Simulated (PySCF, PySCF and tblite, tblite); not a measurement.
# C5H6O: conformers and averaged spectra, part 3 of 3

PySCF and tblite. Atoms count from 0.

### 14 Couplings, conformer 3: B3LYP/pcJ-1

Job settings and geometry (Å):

```
{"job": {"xc": "B3LYP", "basis": "pcJ-1", "kind": "j"}, "charge": 0, "multiplicity": 1}
C      1.352054    -0.661586    -0.943349
C      1.326325     0.336980    -0.054863
C      0.124106     1.125346     0.329627
O      0.251766     2.285592     0.668064
C     -1.232434     0.514418     0.306686
C     -1.510258    -0.777141     0.511708
H      2.295608    -1.129964    -1.237169
H      0.442750    -1.024100    -1.429801
H      2.255726     0.726310     0.373672
H     -2.037851     1.251748     0.220521
H     -0.721984    -1.520016     0.661537
H     -2.544610    -1.128273     0.567338
```

Output:

```text
coarse grid: 10240 points
cycle   1  E = -269.1256304724  dE =  7.063e-01  |g| = 8.473e-01  |ddm| = 2.936e+00
cycle   2  E = -268.5003087665  dE =  6.253e-01  |g| = 1.920e+00  |ddm| = 2.706e+00
cycle   3  E = -269.2517765184  dE = -7.515e-01  |g| = 2.536e-01  |ddm| = 2.256e+00
cycle   4  E = -269.2659523211  dE = -1.418e-02  |g| = 1.037e-01  |ddm| = 2.880e-01
cycle   5  E = -269.2679984382  dE = -2.046e-03  |g| = 4.967e-02  |ddm| = 1.025e-01
cycle   6  E = -269.2686227687  dE = -6.243e-04  |g| = 9.533e-03  |ddm| = 4.249e-02
cycle   7  E = -269.2686446337  dE = -2.186e-05  |g| = 2.713e-03  |ddm| = 7.822e-03
cycle   8  E = -269.2686462942  dE = -1.661e-06  |g| = 5.216e-04  |ddm| = 3.122e-03
final grid: 99480 points
cycle   9  E = -269.3284965710  dE = -1.210e-04  |g| = 6.324e-03  |ddm| = 1.856e-02
cycle  10  E = -269.3284777717  dE =  1.880e-05  |g| = 1.143e-02  |ddm| = 1.176e-02
cycle  11  E = -269.3285035888  dE = -2.582e-05  |g| = 2.380e-03  |ddm| = 9.738e-03
cycle  12  E = -269.3285046450  dE = -1.056e-06  |g| = 4.354e-04  |ddm| = 2.166e-03
cycle  13  E = -269.3285046836  dE = -3.855e-08  |g| = 1.585e-04  |ddm| = 4.012e-04
cycle  14  E = -269.3285046890  dE = -5.443e-09  |g| = 4.462e-05  |ddm| = 1.241e-04
cycle  15  E = -269.3285046896  dE = -5.433e-10  |g| = 1.234e-05  |ddm| = 5.161e-05
converged SCF energy = -269.3285046896

Indirect spin-spin couplings (Hz)
  i      j    bonds     total        FC       PSO       DSO        SD
  0 C    1 C    1     71.567    81.662   -10.245     0.149         -
  0 C    2 C    2      1.722     1.380     0.345    -0.004         -
  0 C    3 O    3     -3.134    -1.764    -1.428     0.058         -
  0 C    4 C    3     -0.840    -0.766    -0.076     0.001         -
  0 C    5 C    4      1.742     1.792    -0.065     0.016         -
  0 C    6 H    1    169.859   169.204     0.138     0.517         -
  0 C    7 H    1    168.524   167.881     0.052     0.590         -
  0 C    8 H    2     -0.618     1.106    -1.207    -0.517         -
  0 C    9 H    4     -0.315    -0.242     0.238    -0.311         -
  0 C   10 H    5      0.787     0.749    -0.264     0.302         -
  0 C   11 H    5      0.193     0.235     0.183    -0.224         -
  1 C    2 C    1     56.787    58.988    -2.488     0.288         -
  1 C    3 O    2     -3.848    -4.164     0.286     0.029         -
  1 C    4 C    2     18.978    18.878     0.096     0.004         -
  1 C    5 C    3     -0.838    -0.765    -0.075     0.002         -
  1 C    6 H    2     -0.953     0.864    -1.338    -0.479         -
  1 C    7 H    2     -2.147    -0.249    -1.452    -0.446         -
  1 C    8 H    1    169.125   168.314    -0.029     0.840         -
  1 C    9 H    3      3.920     3.933     0.399    -0.413         -
  1 C   11 H    4     -0.277    -0.221     0.256    -0.312         -
  2 C    3 O    1     33.021    12.890    20.208    -0.078         -
  2 C    4 C    1     56.795    59.002    -2.495     0.288         -
  2 C    5 C    2      1.735     1.384     0.355    -0.004         -
  2 C    6 H    3     13.633    13.655     0.349    -0.372         -
  2 C    7 H    3      7.075     7.114    -0.172     0.134         -
  2 C    8 H    2      1.644     2.062    -0.355    -0.062         -
  2 C    9 H    2      1.604     2.028    -0.361    -0.062         -
  2 C   10 H    3      7.077     7.117    -0.173     0.133         -
  2 C   11 H    3     13.635    13.657     0.349    -0.372         -
  3 O    4 C    2     -3.935    -4.211     0.246     0.029         -
  3 O    5 C    3     -3.173    -1.775    -1.456     0.059         -
  3 O    6 H    4      0.340     0.398    -0.263     0.206         -
  3 O    7 H    4      0.519     0.615    -0.288     0.193         -
  3 O    8 H    3     -1.347    -1.601     0.221     0.033         -
  3 O    9 H    3     -1.360    -1.614     0.223     0.031         -
  3 O   10 H    4      0.521     0.617    -0.290     0.194         -
  3 O   11 H    4      0.341     0.401    -0.266     0.206         -
  4 C    5 C    1     71.537    81.631   -10.244     0.149         -
  4 C    6 H    4     -0.280    -0.222     0.255    -0.312         -
  4 C    8 H    3      3.894     3.907     0.399    -0.412         -
  4 C    9 H    1    169.138   168.328    -0.030     0.840         -
  4 C   10 H    2     -2.164    -0.267    -1.452    -0.445         -
  4 C   11 H    2     -0.952     0.865    -1.339    -0.478         -
  5 C    6 H    5      0.188     0.230     0.182    -0.224         -
  5 C    7 H    5      0.794     0.758    -0.263     0.299         -
  5 C    8 H    4     -0.321    -0.249     0.237    -0.309         -
  5 C    9 H    2     -0.553     1.168    -1.204    -0.516         -
  5 C   10 H    1    168.649   168.011     0.048     0.590         -
  5 C   11 H    1    169.854   169.203     0.135     0.517         -
  6 H    7 H    2      1.877     1.696     3.540    -3.359         -
  6 H    8 H    3     12.828    13.238     0.198    -0.607         -
  6 H   10 H    6      0.178     0.201     0.333    -0.356         -
  7 H    8 H    3     19.932    20.444     2.606    -3.118         -
  7 H   10 H    6      0.221     0.116    -1.663     1.768         -
  7 H   11 H    6      0.181     0.204     0.339    -0.363         -
  8 H    9 H    4      0.696     0.790     1.729    -1.823         -
  9 H   10 H    3     19.952    20.464     2.603    -3.115         -
  9 H   11 H    3     12.808    13.218     0.196    -0.605         -
 10 H   11 H    2      1.916     1.736     3.539    -3.359         -
```

It took 24 s on 1 thread of Arm Neoverse V1, shared host; peak memory 0.98 GiB.

This run: HOMO -7.17 eV, LUMO -2.10 eV; dipole 3.42 D.

### 15 The ensemble: properties at KT3/pcSseg-2

Job settings and geometry (Å):

```
{"job": {"study": "conf", "smiles": "C=CC(=O)C=C", "search": {"seed": 5238, "n_embed": 90, "ff_keep": 18, "window": 3.0, "nmax": 8, "temps": [200, 250, 298.15, 350, 400], "t_ref": 298.15, "order": 0.002, "geom": true}, "level": {"nmr": {"xc": "KT3", "basis": "pcSseg-2"}, "sp": {"xc": "PBE0", "basis": "def2-TZVP"}, "j": {"xc": "B3LYP", "basis": "pcJ-1", "top": 4}}, "kind": "conf"}, "charge": 0, "multiplicity": 1}
C      2.193864     0.407708    -0.448555
C      0.981588    -0.148660    -0.376802
C      0.184169    -0.046790     0.878812
O      0.620153     0.526162     1.858660
C     -1.170250    -0.654233     0.934693
C     -1.784173    -1.328513    -0.043266
H      2.802980     0.352866    -1.353759
H      2.593049     0.936214     0.422796
H      0.562451    -0.679703    -1.234740
H     -1.662665    -0.502607     1.900017
H     -1.323871    -1.503577    -1.019154
H     -2.786777    -1.739124     0.101743
```

Output:

```text
conformer  sym    E(xTB)   E(DFT)   G(298.15 K)  weight  dipole/D
    1     C2v     0.000    0.000    0.142   0.4079    2.473
    2     Cs      1.230    0.190    0.000   0.5188    3.039
    3     C2      1.645    1.171    1.159   0.0734    3.415

mean shielding (ppm) by class
class atoms           200 K      250 K   298.15 K      350 K      400 K
  0 C  0,5           52.351     52.487     52.586     52.671     52.738
  1 C  1,4           47.329     47.296     47.241     47.171     47.101
  2 C  2              2.314      2.057      1.806      1.546      1.309
  3 O  3            -217.98   -221.369   -224.131   -226.708   -228.879
  4 H  6,11           25.56     25.553     25.547     25.541     25.536
  5 H  7,10          24.713     24.739     24.762     24.785     24.804
  6 H  8,9           24.695     24.696     24.701     24.707     24.714
```

It took 4.6 min on 1 thread of Arm Neoverse V1, shared host. This counts the runs that the step sums up.

The search (ETKDG and KDG, MMFF94s, GFN2-xTB) embedded 90 structures, kept 3 distinct ones after the force field and 3 after xTB; 3 were carried on (window 3.0 kcal/mol at the search's own energies). Energies: PBE0/def2-TZVP with D3(BJ).

The conformers at 298 K:

```csv
no.,group,mirror pair,ΔE xTB,ΔE DFT,ΔG,weight (%),μ (D),C0–C1–C2–O3 (°),O3–C2–C4–C5 (°),"A, B, C (GHz)"
1,C2v,no,0.00,0.00,0.14,40.8,2.47,1,0,"10.43, 2.28, 1.87"
2,Cs,no,1.23,0.19,0.00,51.9,3.04,-1,-179,"6.78, 2.72, 1.94"
3,C2,yes,1.65,1.17,1.16,7.3,3.42,-150,-150,"4.23, 3.95, 2.14"
```

Energies in kcal/mol. ΔG holds xTB vibrations and rotation, symmetry numbers and mirror pairs.

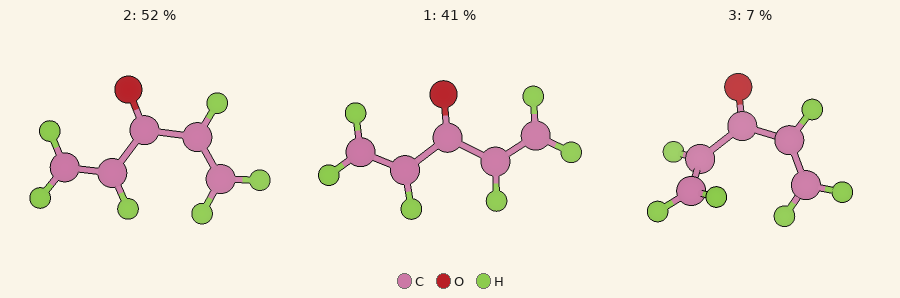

The conformers with their weights.

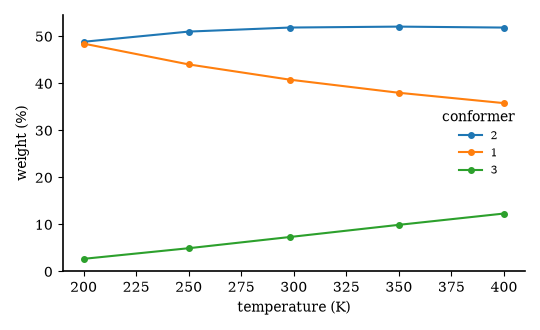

Weights against temperature.

Other ways of weighting, at the same temperature:

```csv
scheme,2,1,3,mean μ (D)
DFT free energy,52,41,7,2.84
"DFT energy, symmetry counted",53,37,10,2.87
DFT energy alone,39,54,7,2.76
"xTB energy, symmetry counted",18,73,9,2.66
xTB free energy,17,77,6,2.63
lowest conformer only,100,0,0,3.04
equal weights,33,33,33,2.98
conformers found from three starts alone,56,44,0,2.79
```

Shifts against references run at the same level (¹H TMS 31.35, ¹⁷O H2O 323.8, ¹³C TMS 181.3 ppm of shielding), by class of atoms, at 298 K:

```csv
atoms,environment,no. 2,no. 1,no. 3,average,measured
C2,ketone carbonyl carbon,179.5,178.0,188.0,179.5,–
"C1, C4",α carbon of a C=C–C=O unit,133.2,134.6,137.4,134.1,–
"C0, C5",β carbon of a C=C–C=O unit,127.5,130.5,127.5,128.7,–
"H8, H9",hydrogen on an α carbon of a C=C–C=O unit,6.78,6.56,6.29,6.65,6.67
"H7, H10",hydrogen on a β carbon of a C=C–C=O unit,6.48,6.84,6.01,6.59,–
"H6, H11",hydrogen on a β carbon of a C=C–C=O unit,5.85,5.73,5.93,5.81,–
O3,ketone oxygen,568.5,511.3,606.5,547.9,–
```

Measured: solution, not stated per compound (mostly CDCl3 or CCl4); Pretsch, Buehlmann, Badertscher, Structure Determination of Organic Compounds, 4th ed. (2009).

Couplings (Hz, B3LYP/pcJ-1; one pair named for each class), from conformers that hold 100 % of the weight:

```csv
pair,bonds,no. 2,no. 1,no. 3,average
C0–H7,1,169.0,172.4,168.6,170.3
C0–H6,1,170.5,170.0,169.9,170.3
C1–H8,1,166.3,164.4,169.1,165.8
C0–C1,1,73.9,75.3,71.5,74.3
C1–C2,1,57.9,57.6,56.8,57.7
C2–O3,1,33.0,33.4,33.0,33.2
C2–H8,2,4.1,7.8,1.6,5.4
C1–H7,2,-3.0,-3.7,-2.2,-3.2
C1–O3,2,-3.7,-2.3,-3.9,-3.1
H6–H7,2,1.9,3.0,1.9,2.3
H7–H8,3,19.0,18.1,19.9,18.7
C2–H6,3,12.3,11.7,13.6,12.2
H6–H8,3,11.9,11.0,12.8,11.6
C2–H7,3,7.0,7.3,7.1,7.1
C0–O3,3,-3.7,-3.4,-3.1,-3.5
O3–H8,3,-1.5,-1.6,-1.4,-1.5
C1–H9,3,1.1,0.7,3.9,1.2
C0–H9,4,1.1,0.5,-0.3,0.7
```

Effective distances for nuclear Overhauser effects, ⟨r⁻⁶⟩^(−1/6) over all pairs of two classes (Å): H6···H7 2.10; H6···H8 2.76; H7···H8 2.76.

### 16 Results

What follows sums up all 3 parts.

```
                          quantity                                                value
                        conformers  3; the first in weight is no. 2 (Cs), 52 % at 298 K
           root-mean-square dipole                                               2.85 D
averaged ¹³C shifts (KT3/pcSseg-2)                              179.5, 134.1, 128.7 ppm
 averaged ¹H shifts (KT3/pcSseg-2)                                 6.65, 6.59, 5.81 ppm
```

Conformer 2 leads with 52 % at 298 K, and its share goes from 49 % at 200 K to 52 % at 400 K. It is not the lowest in DFT energy (no. 1 is): thermal terms and symmetry numbers together favour it. Among conformers over 5 %, C2 differs by 10.0 ppm, while the average moves by 1.0 ppm from 200 to 400 K. Against 1 measured ¹H shift the average misses by 0.02 ppm, the leading conformer alone by 0.11 ppm. Vibration and solvent are missing from the shifts, so part of that gap is not the functional's. Among vicinal couplings, C1–H9 differs most between the conformers listed (1.1 for no. 2, 0.7 for no. 1, 3.9 for no. 3; average 1.2 Hz).
